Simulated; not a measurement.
**V_Li in LiTaF6 (R-3): charge-transition levels and formation energies**

Charge states of V_Li in LiTaF6 (R-3), set against the band edges. Model: a cell of 64 host atoms with 1 Li taken out.

Method: place-levels on PBEsol runs: charge-transition levels and formation energies with image-charge correction and potential alignment at the atomic sites.

## Step 1: Set-up

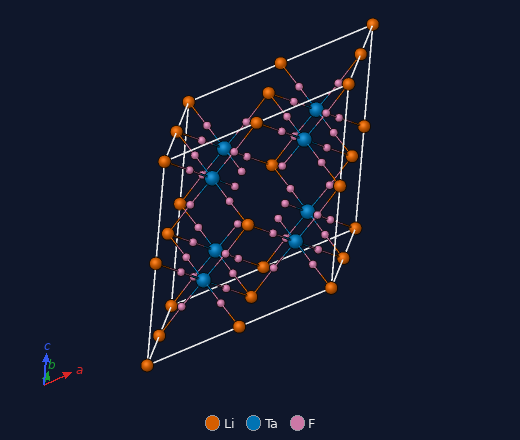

Start, viewed slightly off an axis; lithium orange, tantalum blue, fluorine pink. Bonds to atoms that aren't drawn are left out. Some periodic images of atoms are drawn too.

The cell holds 63 atoms: 7 Li, 8 Ta and 48 F. Cell: a = 11.134 Å, b = 11.134 Å, c = 11.134 Å, α = 60.0°, β = 60.0°, γ = 60.0°. It derives from LiTaF6 (space group R-3). Nearest the centre at fractional (0.250, 0.750, 0.750): F30 at 2.03 Å, F31 at 2.03 Å, F28 at 2.03 Å, F29 at 2.03 Å, F26 at 2.03 Å, F27 at 2.03 Å, Ta49 at 3.94 Å, Ta2 at 3.94 Å.

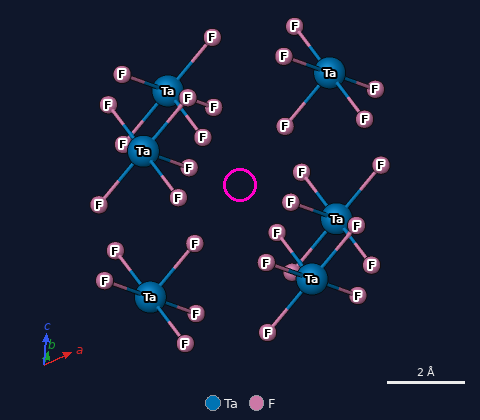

The atoms within 5 Å of the centre. A ring marks the centre wherever it is empty.

Coordinates:

```xyz
63
Lattice="5.5634 3.2120 9.0934 -5.5634 3.2120 9.0934 0.0000 -6.4240 9.0934" Properties=species:S:1:pos:R:3 pbc="T T T"
Li    0.0000    0.0000    6.8200
Ta    0.0000    0.0000    0.0000
F     1.4170   -0.8578    7.9924
F    -1.4514   -0.7983    7.9924
F     0.0343    1.6561    7.9924
F    -1.4170    0.8578    5.6477
F     1.4514    0.7983    5.6477
F    -0.0343   -1.6561    5.6477
Li    0.0000   -3.2120   11.3667
Ta    0.0000   -3.2120    4.5467
F     1.4170   -4.0698   12.5391
F    -1.4514   -4.0103   12.5391
F     0.0343   -1.5559   12.5391
F    -1.4170   -2.3542   10.1944
F     1.4514   -2.4137   10.1944
F    -0.0343   -4.8681   10.1944
Li   -2.7817    1.6060   11.3667
Ta   -2.7817    1.6060    4.5467
F    -1.3646    0.7482   12.5391
F    -4.2331    0.8077   12.5391
F    -2.7474    3.2621   12.5391
F    -4.1987    2.4638   10.1944
F    -1.3303    2.4043   10.1944
F    -2.8160   -0.0501   10.1944
Ta   -2.7817   -1.6060    9.0934
F    -1.3646   -2.4638   17.0858
F    -4.2331   -2.4043   17.0858
F    -2.7474    0.0501   17.0858
F    -4.1987   -0.7482   14.7411
F    -1.3303   -0.8077   14.7411
F    -2.8160   -3.2621   14.7411
Li    2.7817    1.6060   11.3667
Ta    2.7817    1.6060    4.5467
F     4.1987    0.7482   12.5391
F     1.3303    0.8077   12.5391
F     2.8160    3.2621   12.5391
F     1.3646    2.4638   10.1944
F     4.2331    2.4043   10.1944
F     2.7474   -0.0501   10.1944
Li    2.7817   -1.6060   15.9134
Ta    2.7817   -1.6060    9.0934
F     4.1987   -2.4638   17.0858
F     1.3303   -2.4043   17.0858
F     2.8160    0.0501   17.0858
F     1.3646   -0.7482   14.7411
F     4.2331   -0.8077   14.7411
F     2.7474   -3.2621   14.7411
Li    0.0000    3.2120   15.9134
Ta    0.0000    3.2120    9.0934
F     1.4170    2.3542   17.0858
F    -1.4514    2.4137   17.0858
F     0.0343    4.8681   17.0858
F    -1.4170    4.0698   14.7411
F     1.4514    4.0103   14.7411
F    -0.0343    1.5559   14.7411
Li    0.0000    0.0000   20.4601
Ta    0.0000    0.0000   13.6401
F     1.4170   -0.8578   21.6325
F    -1.4514   -0.7983   21.6325
F     0.0343    1.6561   21.6325
F    -1.4170    0.8578   19.2878
F     1.4514    0.7983   19.2878
F    -0.0343   -1.6561   19.2878
```

The host's dielectric constants go in as inputs: 2.05 for the electrons alone, 6.02 with the ions, computed on the host (DFPT, PBEsol).

The cell's shortest repeat is 11.1 Å.

## Step 2: The runs of each charge state

A transition level is the Fermi level at which two charge states cost the same, so each charge needs its own total energy, at its own relaxed structure.

Each atom starts 0.05 Å or so off its site in a random direction: a symmetric start keeps its symmetry, and would miss off-centre moves and Jahn–Teller distortions. Forces are taken at the zone centre alone. The cell holds 1 electron more than the neutral one, with a uniform background that keeps it neutral on the whole.

One state's input; the others differ in charge, spin, start and seed, and in occupations where the table says so.

Contents of qm1.relax/input.yaml:

```yaml
crystal:
  lattice:
    - [2.78168807, 1.60600837, 4.54669953]
    - [-2.78168807, 1.60600837, 4.54669953]
    - [0.0, -3.21201669, 4.54669955]
  atoms:
    - { symbol: Li, position: [0.5, 0.5, 0.5] }
    - { symbol: Ta, position: [0.0, 0.0, 0.0] }
    - { symbol: F, position: [0.75164076, 0.24222292, 0.76398312] }
    - { symbol: F, position: [0.24222292, 0.76398312, 0.75164076] }
    - { symbol: F, position: [0.76398312, 0.75164076, 0.24222292] }
    - { symbol: F, position: [0.24835924, 0.75777708, 0.23601688] }
    - { symbol: F, position: [0.75777708, 0.23601688, 0.24835924] }
    - { symbol: F, position: [0.23601688, 0.24835924, 0.75777708] }
  supercell: [2, 2, 2]
  defects: [{ vacancy: 24 }]
total_charge: -1
basis:
  ecutwfc: 420
  xc_grid: 2
hamiltonian:
  xc: pbesol
kpoints:
  mp_grid: { grid: [1, 1, 1] }
scf:
  occupations: { method: fixed }
  max_iter: 100
output:
  forces: true
  charged_corrections: { epsilon: 2.05, static_epsilon: 6.02 }
relax:
  f_tol: 0.02
  max_steps: 80
  random_displacement: { amplitude: 0.05, seed: 4428 }
checkpoint:
  write: "../qm1.relax.run"
  compress: false
  write_wavefunctions: true
  write_every: 100000
```

On the command line:

```bash
dft run input.yaml --threads 4 --pin off --max-ram 6594MiB --backend cpu --events-out ev --progress --plain --runs-dir out
```

Defect states can disperse in a cell of this size, so the energy is taken again at a 2×2×2 shifted mesh, on the relaxed structure.

The run of this state that the levels use, under PBEsol:

Contents of qm1.point/input.yaml:

```yaml
crystal:
  checkpoint: "../qm1.relax.run"
  host: checkpoint
total_charge: -1
basis:
  ecutwfc: 420
  xc_grid: 2
hamiltonian:
  xc: pbesol
kpoints:
  mp_grid: { grid: [2, 2, 2], shift: [0.5, 0.5, 0.5] }
scf:
  occupations: { method: fermi_dirac, width: 0.01 }
  max_iter: 100
output:
  forces: true
  eigenvalues: true
  charged_corrections:
    epsilon: 2.05
    static_epsilon: 6.02
    defect_position: [0.25, 0.75, 0.75]
  eigenstates: { localisation: true }
  populations: true
  band_densities: [{ bands: [v1, v1] }, { bands: [c1, c1] }]
  write_density: true
  write_potential: true
  volumetric_format: npy
  elf: true
checkpoint:
  read: "../qm1.relax.run"
  write: "../qm1.point.run"
  compress: false
  write_wavefunctions: false
  write_every: 100000
```

Relaxations under PBEsol at the zone centre alone; times on 4 threads of Arm Neoverse V2, shared host:

```tsv
charge	moment (μB)	occupations	outcome	steps	largest displacement against the far atoms (Å)	time
−1	0	fixed	converged	5	0.15	32 s
0	1	fixed	converged	5	0.09	5 min
+1	0	fixed	not converged	-	-	37 s
+1	0	fermi-dirac	converged	5	0.04	92 s
+1	2	fixed	converged	5	0.03	4.9 min
```

Single points under PBEsol at a 2×2×2 shifted mesh; times on 4 threads of Arm Neoverse V2, shared host:

```tsv
charge	moment (μB)	occupations	outcome	time
−1	0	fermi-dirac	converged	74 s
0	1	fermi-dirac	converged	3.7 min
+1	0	fermi-dirac	converged	95 s
+1	2	fermi-dirac	converged	4.1 min
```

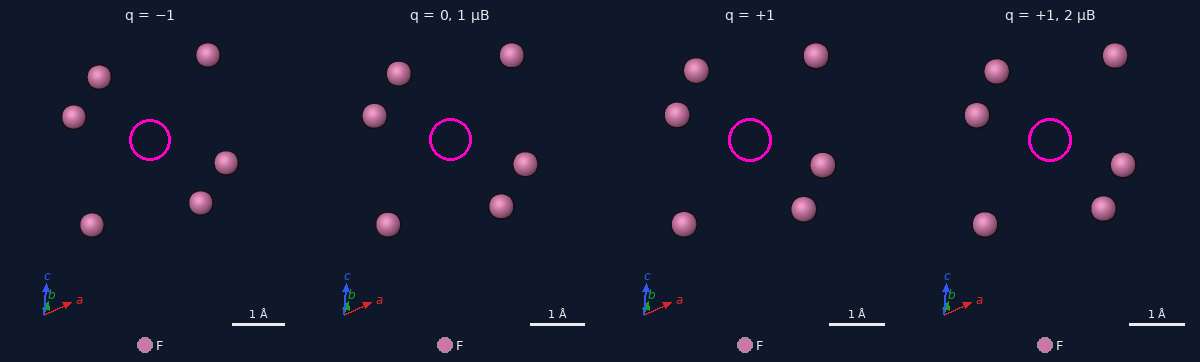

The structures near the centre after relaxation with PBEsol, by charge. A ring marks the centre wherever it is empty. Bonds to atoms that aren't drawn are left out.

Distances (Å) from the ideal centre to the nearest atoms after relaxation with PBEsol:

```tsv
charge	moment (μB)	1.	2.	3.	4.	5.	6.
−1	0	F 2.09	F 2.09	F 2.09	F 2.09	F 2.09	F 2.10
0	1	F 2.06	F 2.07	F 2.07	F 2.07	F 2.08	F 2.08
+1	0	F 2.05	F 2.05	F 2.05	F 2.05	F 2.05	F 2.05
+1	2	F 2.05	F 2.05	F 2.05	F 2.05	F 2.06	F 2.06
```

(Continued in part 2 of 2.)

[Logs are printed without paths, hosts, clocks, repeated set-up lines and the standing remarks that a program may print on its own settings, such as how far it seeks lower states.]

[Hosts, paths, dates, database ids (printed as entryN), source tags and the programs' standing remarks are cut or masked in the printed files.]

[Where a table of states has a column of steps, it counts the stored structures, which are thinned; the runs took as many ionic steps or more.]

[A defect's name tells the site on which it was built; relaxed atoms can leave that site.]

[For some hosts the program warned that the k-mesh of the response run may be too coarse for force constants and the static dielectric constant; such warnings are not shown here.]
